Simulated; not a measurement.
# Al$_{2}$Cu: what the fields show

Input

```
crystal:
  lattice:
    - [-2.93535, 2.93535, 2.5145]
    - [2.93535, -2.93535, 2.5145]
    - [2.93535, 2.93535, -2.5145]
  atoms:
    - { symbol: Al, position: [0.1587211657, 0.6587211657, 0.8174423314] }
    - { symbol: Al, position: [0.6587211657, 0.8412788343, 0.5] }
    - { symbol: Al, position: [0.8412788343, 0.3412788343, 0.1825576686] }
    - { symbol: Al, position: [0.3412788343, 0.1587211657, 0.5] }
    - { symbol: Cu, position: [0.75, 0.75, 0.0] }
    - { symbol: Cu, position: [0.25, 0.25, 0.0] }
basis:
  ecutwfc: 520.0
kpoints:
  mp_grid: { grid: [10, 10, 10] }
hamiltonian:
  xc: pbe
  pseudopotentials: { kind: paw, paw: { folder: soft_1 } }
scf:
  occupations: { method: gaussian, width: 0.15 }
output:
  forces: true
  stress: true
  eigenvalues: true
  write_density: true
  write_potential: true
  elf: true
  volumetric_format: npy
```

Launched as:

```sh
dft run input.yaml --threads 4 --pin off --max-ram 8192MiB --backend cpu --events-out ev --progress --plain --runs-dir out
```

Below, planes, directions and counts refer to the conventional cell (a = 5.87 Å, b = 5.87 Å, c = 5.03 Å, α = 90.00°, β = 90.00°, γ = 90.00°).

Space group I4/mcm; a point of a scan over the structure, not its minimum; computed pressure about 4 GPa in this cell; computed without spin polarisation; PAW files of the earlier set (soft_1).

Method: DFT PBE, scalar-relativistic, plane waves, PAW.

The density is the valence pseudo-density of a PAW calculation; it isn't the true density close to the nuclei.

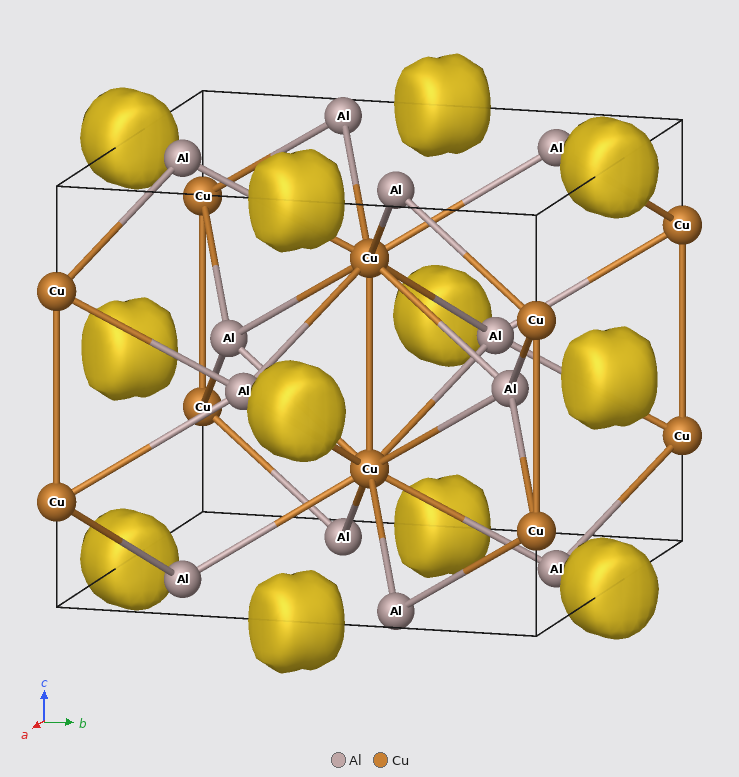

Figure 1. Isosurface of the ELF at 0.75 (yellow), seen slightly off an axis. Only the valence region is drawn (cores and ρ < 0.01 e/Å³ removed). Sticks mark near contacts.

Question: What do the ELF domains correspond to?

Answer: At this value the surface marks out four regions between bonded Al–Al atoms, counted in one cell of 12 atoms. Any copies at cell faces, edges or corners count once. Profiles from the grid: Cu–Cu (2.51 Å): the ELF is about 0.25 at the midpoint (no shared electron pair shows on this line). Al–Cu (2.54 Å): the ELF peaks at about 0.65 between the atoms.

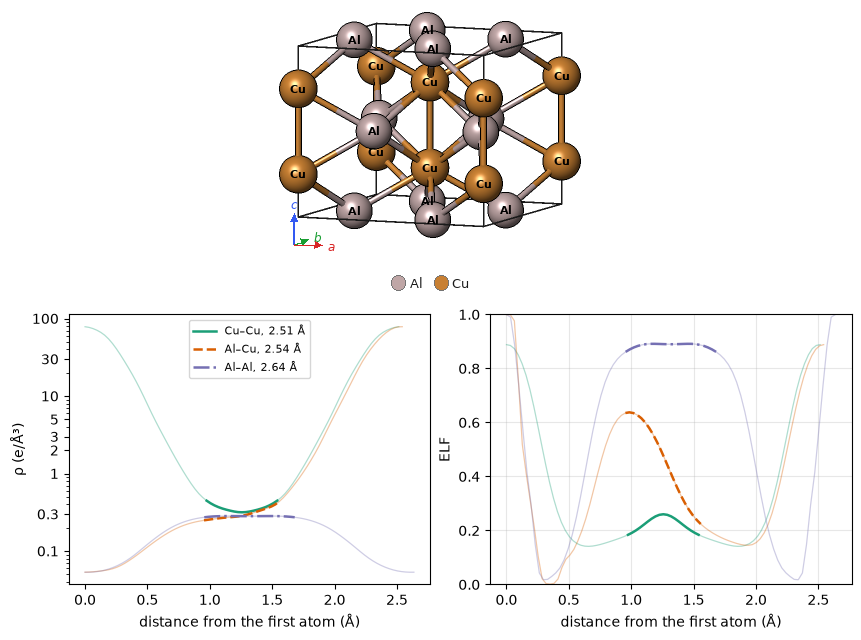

Figure 2. Valence electron density and ELF along straight lines between neighbouring atoms. Thin, pale parts lie inside the atomic spheres. The structure is drawn too.

Question: Compare the contacts.

Answer: Cu–Cu (2.51 Å): ρ is about 0.32 e/Å³ halfway; the ELF is about 0.25 at the midpoint: no localised pair shows between them.
Al–Cu (2.54 Å): ρ at the midpoint is about 0.29 e/Å³; the ELF peaks at about 0.65 between the atoms.
Al–Al (2.64 Å): the density is about 0.28 e/Å³ at the midpoint; the ELF peaks at about 0.90 between the atoms.

Question: Does the calculation give a band gap?

Answer: It is gapless in this calculation (a metal or semimetal).

Run time: the PBE single point behind this (6 atoms in its input) took 4.2 s of wall time on 4 threads of Intel Xeon 6975P-C (Granite Rapids), with a peak memory of 0.68 GiB. The host was shared, and the program was a development build.
